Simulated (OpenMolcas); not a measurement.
## Run report: Ni³⁺, multiconfigurational calculation

Ni³⁺, among 6 point charges of −2.2 e at 1.99 Å, trigonal antiprism (D3d), axial distortion 0.93, whose field is part of the energies. Computed at this level: state-averaged CASSCF, active space 7 electrons in the shell 3d, basis ANO-RCC-VDZP, DKH2 scalar Hamiltonian, spin-orbit coupling by RASSI with atomic mean-field integrals (OpenMolcas).

### Results in brief

| quantity | value |
| --- | --- |
| outcome | converged |
| energy of the lowest spin-free term | −1527.49769 hartree |
| energy of the lowest spin-orbit level | −1527.50190 hartree |
| largest spread among components of a term | 0.0 cm⁻¹ |
| hardware | 1 CPU thread, shared host |
| wall time | 15 s |

### Remarks

Without dynamic correlation the splittings between terms come out too large, often by 20 to 50 %. Caveats: point charges lack covalency, field too small at true ligand charges; small active space favours high spin, ground spin may be wrong.

### The input
```
&GATEWAY
Coord
1

Ni 0.0 0.0 0.0
Basis=ANO-RCC-VDZP
Group=XYZ
NoMove
AngMom=0.0 0.0 0.0
AMFI
XField
3 Angstrom 0
0.000000 1.544423 1.254934 -2.200000
1.337509 -0.772211 1.254934 -2.200000
1.337509 0.772211 -1.254934 -2.200000
&SEWARD
&RASSCF
FileOrb=start.orb
Symmetry=1
Spin=4
nActEl=7 0 0
Inactive=3 6
Ras2=5 0
CIRoot=10 10 1
SDav=10
CIMx=300
Iter=120 100
PrWF=0.3
OrbListing=Nothing
MaxOrb=0
>>> COPY $Project.JobIph JOB001
&RASSCF
FileOrb=start.orb
Symmetry=1
Spin=2
nActEl=7 0 0
Inactive=3 6
Ras2=5 0
CIRoot=40 40 1
SDav=40
CIMx=300
Iter=120 100
PrWF=0.3
OrbListing=Nothing
MaxOrb=0
>>> COPY $Project.JobIph JOB002
&RASSI
NrOfJobIphs=2 10 40
1 2 3 4 5 6 7 8 9 10
1 2 3 4 5 6 7 8 9 10 11 12 13 14 15 16 17 18 19 20 21 22 23 24 25 26 27
28 29 30 31 32 33 34 35 36 37 38 39 40
IphNames
JOB001
JOB002
EJob
SpinOrbit
DIPRint=1.0
SOCoupling=1000.0
Subsets=2
Property=9
'ANGMOM' 1 'ANGMOM' 2 'ANGMOM' 3 'MLTPL  1' 1 'MLTPL  1' 2 'MLTPL  1' 3
'AMFI' 1 'AMFI' 2 'AMFI' 3
SOProperty=3
'ANGMOM' 1 'ANGMOM' 2 'ANGMOM' 3
```

The file start.orb holds starting orbitals from an earlier step. A driver script formed the levels outside the program, from RASSI's spin-orbit matrix and the active-space energies, averaged over the components of each term or state.

### Log (extracts)
```
--- SEWARD ---
Basis set label: NI.ANO-RCC...5S4P2D1F.

      Electronic valence basis set:
      ------------------
      Associated Effective Charge  28.000000 au
      Associated Actual Charge     28.000000 au
      Nuclear Model: Point charge

      Shell  nPrim  nBasis  Cartesian Spherical Contaminant
         s      21       5        X
         p      15       4        X
         d      10       2                 X
         f       6       1                 X
                  Relativistic Douglas-Kroll-Hess integrals:
                    - DKH order of Hamiltonian: 2
                    - DKH order of Properties : 0
                  Atomic mean-field integrals
--- RASSCF ---
Wave function specifications:
      -----------------------------

      Number of closed shell electrons          18
      Number of electrons in active shells       7
      Max number of holes in RAS1 space          0
      Max nr of electrons in RAS3 space          0
      Number of inactive orbitals                9
      Number of active orbitals                  5
      Number of secondary orbitals              20
      Spin quantum number                      1.5
      State symmetry                             1
Orbital specifications:
      -----------------------

      Symmetry species                           1   2
                                                ag  au
      Frozen orbitals                            0   0
      Inactive orbitals                          3   6
      Active orbitals                            5   0
      RAS1 orbitals                              0   0
      RAS2 orbitals                              5   0
      RAS3 orbitals                              0   0
      Secondary orbitals                         7  13
      Deleted orbitals                           0   0
      Number of basis functions                 15  19
      Number of CSFs                            10
      Number of root(s) required                10
      Iter CI   SX   CI       RASSCF       Energy    max ROT     max BLB   max BLB  Level Ln srch  Step   QN
          iter iter root      energy       change     param      element    value   shift minimum  type update
 Nr of preliminary CI iterations:   1
      Total energies have been shifted. Add                -1000.00 au
        1   1    7    0  -527.06471711    0.00E+00   1.63E-01*   7  14 1  6.47E-01*  0.00   0.00    SX    NO
        2   1    7    0  -527.37082882   -3.06E-01* -6.68E-02    5  11 2  4.31E-01*  0.47   0.00    SX    NO
        3   1    7    0  -527.43702125   -6.62E-02*  3.91E-02    6  12 2 -1.66E-01*  0.18   0.00    SX    NO
        4   1    7    0  -527.44868441   -1.17E-02* -2.47E-02    5  11 2  1.12E-01*  0.33   0.00    SX    NO
        5   1    7    0  -527.45417867   -5.49E-03* -8.92E-03    6  12 2 -6.75E-02*  0.23   0.63    QN   YES
        6   1    6    0  -527.45715984   -2.98E-03*  6.01E-04    6  12 2 -1.70E-03*  0.27   1.02    QN   YES
        7   1    5    0  -527.45716159   -1.75E-06*  3.72E-04    6   9 1  2.40E-04*  0.27   1.23    QN   YES
        8   1    5    0  -527.45716176   -1.70E-07* -1.11E-04    5  11 2  8.95E-05   0.27   1.21    QN   YES
        9   1    4    0  -527.45716177   -1.12E-08*  1.26E-05    5  11 2  2.51E-05   0.27   1.11    QN   YES
       10   1    3    0  -527.45716177   -3.15E-10   1.07E-06    4  10 2  2.23E-06   0.27   1.13    QN   YES
      Convergence after 10 iterations
       11   1    3    0  -527.45716177   -1.30E-11   1.07E-06    6  13 1  3.85E-07   0.27   1.13    QN   YES
      Natural orbitals and occupation numbers for root  1
      sym 1:   1.017947   1.982053   1.000000   1.982053   1.017947
      Natural orbitals and occupation numbers for root  2
      sym 1:   1.977293   1.000000   1.977293   1.022707   1.022707
      Natural orbitals and occupation numbers for root  3
      sym 1:   1.022708   1.000000   1.977292   1.022708   1.977292
::    RASSCF root number  1 Total energy:  -1527.49768910
::    RASSCF root number  2 Total energy:  -1527.49671471
::    RASSCF root number  3 Total energy:  -1527.49671471
::    RASSCF root number  4 Total energy:  -1527.48612641
::    RASSCF root number  5 Total energy:  -1527.48122673
::    RASSCF root number  6 Total energy:  -1527.48122673
::    RASSCF root number  7 Total energy:  -1527.46638900
::    RASSCF root number  8 Total energy:  -1527.39818641
::    RASSCF root number  9 Total energy:  -1527.38367197
::    RASSCF root number 10 Total energy:  -1527.38367193
--- RASSCF ---
Wave function specifications:
      -----------------------------

      Number of closed shell electrons          18
      Number of electrons in active shells       7
      Max number of holes in RAS1 space          0
      Max nr of electrons in RAS3 space          0
      Number of inactive orbitals                9
      Number of active orbitals                  5
      Number of secondary orbitals              20
      Spin quantum number                      0.5
      State symmetry                             1
Orbital specifications:
      -----------------------

      Symmetry species                           1   2
                                                ag  au
      Frozen orbitals                            0   0
      Inactive orbitals                          3   6
      Active orbitals                            5   0
      RAS1 orbitals                              0   0
      RAS2 orbitals                              5   0
      RAS3 orbitals                              0   0
      Secondary orbitals                         7  13
      Deleted orbitals                           0   0
      Number of basis functions                 15  19
      Number of CSFs                            40
      Number of root(s) required                40
      Iter CI   SX   CI       RASSCF       Energy    max ROT     max BLB   max BLB  Level Ln srch  Step   QN
          iter iter root      energy       change     param      element    value   shift minimum  type update
 Nr of preliminary CI iterations:   1
      Total energies have been shifted. Add                -1000.00 au
        1   1    6    0  -527.31782441    0.00E+00   5.46E-03    5  12 1 -1.79E-02*  0.27   0.00    SX    NO
        2   1    6    0  -527.31811935   -2.95E-04*  2.32E-03    6  12 2 -1.49E-02*  0.25   0.00    SX    NO
        3   1    6    0  -527.31817814   -5.88E-05*  1.71E-03    4  11 2  6.63E-03*  0.26   0.00    SX    NO
        4   1    6    0  -527.31820006   -2.19E-05*  1.04E-03    6  12 2 -4.79E-03*  0.26   0.00    SX    NO
        5   1    6    0  -527.31820880   -8.74E-06* -4.12E-04    4  11 2  2.95E-03*  0.26   0.61    QN   YES
        6   1    4    0  -527.31821485   -6.05E-06* -1.16E-05    6  13 1 -1.06E-05   0.26   1.00    QN   YES
        7   1    4    0  -527.31821485   -5.37E-10  -8.99E-06    6  10 1 -4.38E-06   0.26   1.45    QN   YES
      Convergence after  7 iterations
        8   1    4    0  -527.31821485   -9.37E-11  -8.99E-06    8  15 1  8.61E-07   0.26   1.45    QN   YES
      Natural orbitals and occupation numbers for root  1
      sym 1:   1.783232   1.108788   1.795551   0.454784   1.857644
      Natural orbitals and occupation numbers for root  2
      sym 1:   1.818892   0.453823   1.850225   1.110957   1.766103
      Natural orbitals and occupation numbers for root  3
      sym 1:   1.565838   1.154331   1.559663   1.154329   1.565839
::    RASSCF root number  1 Total energy:  -1527.40042834
::    RASSCF root number  2 Total energy:  -1527.40042831
::    RASSCF root number  3 Total energy:  -1527.39488227
::    RASSCF root number  4 Total energy:  -1527.39352329
::    RASSCF root number  5 Total energy:  -1527.39352328
::    RASSCF root number  6 Total energy:  -1527.39289827
::    RASSCF root number  7 Total energy:  -1527.39169435
::    RASSCF root number  8 Total energy:  -1527.39169434
::    RASSCF root number  9 Total energy:  -1527.38692598
::    RASSCF root number 10 Total energy:  -1527.36682392
::    RASSCF root number 11 Total energy:  -1527.36682391
::    RASSCF root number 12 Total energy:  -1527.36600000
::    RASSCF root number 13 Total energy:  -1527.36426599
::    RASSCF root number 14 Total energy:  -1527.36426598
::    RASSCF root number 15 Total energy:  -1527.36026606
::    RASSCF root number 16 Total energy:  -1527.35844176
::    RASSCF root number 17 Total energy:  -1527.35844176
::    RASSCF root number 18 Total energy:  -1527.35713977
::    RASSCF root number 19 Total energy:  -1527.34970607
::    RASSCF root number 20 Total energy:  -1527.34970607
::    RASSCF root number 21 Total energy:  -1527.34834385
::    RASSCF root number 22 Total energy:  -1527.34397219
::    RASSCF root number 23 Total energy:  -1527.34397218
::    RASSCF root number 24 Total energy:  -1527.34299193
::    RASSCF root number 25 Total energy:  -1527.34299191
::    RASSCF root number 26 Total energy:  -1527.33878597
::    RASSCF root number 27 Total energy:  -1527.33878595
::    RASSCF root number 28 Total energy:  -1527.33752772
::    RASSCF root number 29 Total energy:  -1527.26231938
::    RASSCF root number 30 Total energy:  -1527.26231937
--- RASSI ---
SPIN-FREE ENERGIES:
  (Shifted by EMIN (a.u.) =      -1527.4976890954)

 SF State       Relative EMIN(au)   Rel lowest level(eV)    D:o, cm**(-1)      L_eff

     1             0.0000000000        0.0000000000              0.0000         3.0
     2             0.0009743828        0.0265143056            213.8523         3.0
     3             0.0009743893        0.0265144847            213.8537         3.0
     4             0.0115626820        0.3146366061           2537.7154         3.0
     5             0.0164623655        0.4479637872           3613.0716         3.0
     6             0.0164623677        0.4479638460           3613.0721         3.0
     7             0.0313000928        0.8517189158           6869.5763         3.0
    11             0.0972607583        2.6466000601          21346.2691         4.0
    12             0.0972607830        2.6466007326          21346.2745         4.0
     8             0.0995026902        2.7076061354          21838.3162         1.1
    13             0.1028068281        2.7975163076          22563.4907         4.0
    14             0.1041658104        2.8344961008          22861.7528         4.0
    15             0.1041658167        2.8344962708          22861.7542         4.0
    16             0.1047908270        2.8515036680          22998.9281         4.2
    17             0.1059947411        2.8842638392          23263.1567         4.0
    18             0.1059947507        2.8842641014          23263.1588         4.0
    19             0.1107631181        3.0140179874          24309.6945         4.0
     9             0.1140171280        3.1025641084          25023.8671         1.0
    10             0.1140171620        3.1025650326          25023.8746         1.0
    20             0.1308651720        3.5610227412          28721.5854         3.3
    21             0.1308651864        3.5610231321          28721.5885         3.3
    22             0.1316890913        3.5834427273          28902.4148         4.3
    23             0.1334231044        3.6306276275          29282.9866         4.9
    24             0.1334231167        3.6306279622          29282.9893         4.9
    25             0.1374230369        3.7394713349          30160.8704         4.0
    26             0.1392473344        3.7891129999          30561.2574         4.0
    27             0.1392473353        3.7891130239          30561.2576         4.0
    28             0.1405493219        3.8245418861          30847.0106         4.8
    29             0.1479830214        4.0268231544          32478.5191         4.0
    30             0.1479830233        4.0268232057          32478.5195         4.0
    31             0.1493452500        4.0638912807          32777.4937         3.7
    32             0.1537169089        4.1828501796          33736.9619         3.5
    33             0.1537169113        4.1828502459          33736.9624         3.5
    34             0.1546971682        4.2095243956          33952.1040         4.5
    35             0.1546971851        4.2095248555          33952.1077         4.5
    36             0.1589031284        4.3239744028          34875.2055         2.8
    37             0.1589031471        4.3239749104          34875.2096         2.8
    38             0.1601613737        4.3582130021          35151.3585         2.5
    39             0.2353697109        6.4047361133          51657.6805         3.0
    40             0.2353697257        6.4047365159          51657.6838         3.0
Eigenvalues of complex Hamiltonian:
   -----------------------------------
  (Shifted by EMIN (a.u.) =      -1527.4976890954)

 SO State       Relative EMIN(au)   Rel lowest level(eV)    D:o, cm**(-1)     J-value

     1            -0.0042146790        0.0000000000              0.0000         3.4
     2            -0.0042146790        0.0000000000              0.0000         3.4
     3            -0.0024690102        0.0475020660            383.1300         2.9
     4            -0.0024690102        0.0475020660            383.1300         2.9
     5            -0.0020709189        0.0583346836            470.5010         3.3
     6            -0.0020709189        0.0583346836            470.5010         3.3
     7             0.0010414771        0.1430272915           1153.5929         3.0
     8             0.0010414771        0.1430272915           1153.5929         3.0
     9             0.0013857215        0.1523946594           1229.1458         2.6
    10             0.0013857215        0.1523946594           1229.1458         2.6
    11             0.0031126474        0.1993867073           1608.1622         2.8
    12             0.0031126474        0.1993867073           1608.1622         2.8
    13             0.0118872386        0.4381554969           3533.9624         2.0
    14             0.0118872386        0.4381554969           3533.9624         2.0
    15             0.0123859735        0.4517267668           3643.4221         1.9
    16             0.0123859735        0.4517267668           3643.4221         1.9
    17             0.0156358847        0.5401613543           4356.6951         2.9
    18             0.0156358847        0.5401613543           4356.6951         2.9
    19             0.0163995138        0.5609407624           4524.2924         2.9
    20             0.0163995138        0.5609407624           4524.2924         2.9
    21             0.0166259942        0.5671036076           4573.9991         3.0
    22             0.0166259942        0.5671036076           4573.9991         3.0
    23             0.0177040349        0.5964385897           4810.6017         2.9
    24             0.0177040349        0.5964385897           4810.6017         2.9
    25             0.0321308822        0.9890131019           7976.9286         2.4
    26             0.0321308822        0.9890131019           7976.9286         2.4
    27             0.0324734268        0.9983342170           8052.1085         2.4
    28             0.0324734268        0.9983342170           8052.1085         2.4
    29             0.0952098546        2.7054793863          21821.1629         3.9
    30             0.0952098546        2.7054793863          21821.1629         3.9
    31             0.0965806571        2.7427808223          22122.0192         3.4
    32             0.0965806571        2.7427808223          22122.0192         3.4
    33             0.0986609538        2.7993885786          22578.5916         1.8
    34             0.0986609538        2.7993885786          22578.5916         1.8
    35             0.0988097928        2.8034386933          22611.2580         2.2
    36             0.0988097928        2.8034386933          22611.2580         2.2
    37             0.1015386309        2.8776941605          23210.1687         3.9
    38             0.1015386309        2.8776941605          23210.1687         3.9
    39             0.1018077385        2.8850169520          23269.2310         3.4
    40             0.1018077385        2.8850169520          23269.2310         3.4
    41             0.1050043382        2.9720008617          23970.8035         3.4
Weights of the five most important spin-orbit-free states for each spin-orbit state.

 SO State  Total energy (au)           Spin-free states, spin, and weights
 -------------------------------------------------------------------------------------------------------
    1        -0.004215       1 1.5  0.3634    2 1.5  0.3098    3 1.5  0.3098    4 1.5  0.0086    5 1.5  0.0030
    2        -0.004215       1 1.5  0.3634    2 1.5  0.3098    3 1.5  0.3098    4 1.5  0.0086    5 1.5  0.0030
    3        -0.002469       1 1.5  0.7564    2 1.5  0.0847    3 1.5  0.0847    4 1.5  0.0516    6 1.5  0.0099
    4        -0.002469       1 1.5  0.7564    2 1.5  0.0847    3 1.5  0.0847    4 1.5  0.0516    6 1.5  0.0099
    5        -0.002071       3 1.5  0.4430    2 1.5  0.4430    1 1.5  0.0574    4 1.5  0.0264    6 1.5  0.0139
    6        -0.002071       3 1.5  0.4430    2 1.5  0.4430    1 1.5  0.0574    4 1.5  0.0264    6 1.5  0.0139
    7         0.001041       3 1.5  0.3700    2 1.5  0.3700    1 1.5  0.1287    4 1.5  0.0840    6 1.5  0.0218
    8         0.001041       3 1.5  0.3700    2 1.5  0.3700    1 1.5  0.1287    4 1.5  0.0840    6 1.5  0.0218
    9         0.001386       1 1.5  0.4479    2 1.5  0.2346    3 1.5  0.2346    5 1.5  0.0334    6 1.5  0.0334
   10         0.001386       1 1.5  0.4479    2 1.5  0.2346    3 1.5  0.2346    5 1.5  0.0334    6 1.5  0.0334
   11         0.003113       3 1.5  0.4350    2 1.5  0.4350    1 1.5  0.0940    6 1.5  0.0148    5 1.5  0.0148
   12         0.003113       3 1.5  0.4350    2 1.5  0.4350    1 1.5  0.0940    6 1.5  0.0148    5 1.5  0.0148
```

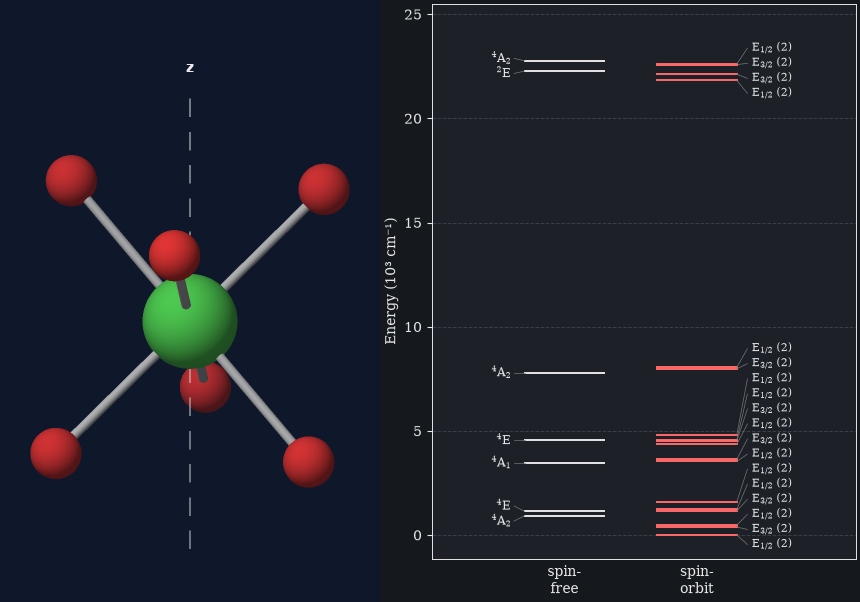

Fig. 1: Ni³⁺ (3d⁷) among 6 point charges of −2.2 e at 1.99 Å, arranged as: trigonal antiprism (D3d), axial distortion 0.93, with its levels. Labels give the representation in O, Td, D4 or D3 as the site allows (double group for half-integer spin) where it could be assigned and, in brackets, the degeneracy; spin-free states, where drawn, share the zero of the spin-orbit levels. The ground level is E₁/₂, a Kramers doublet, 100 % from states of spin multiplicity 4. Its principal g values are 4.38, 4.38 and 5.42. The next level lies at 383 cm⁻¹ (E₃/₂). The lowest spin-free state is ⁴A₂, from the free-ion F term; of the same spin there follow at 214 cm⁻¹ (⁴E), 2,540 cm⁻¹ (⁴A₁) and 3,610 cm⁻¹ (⁴E) above it.
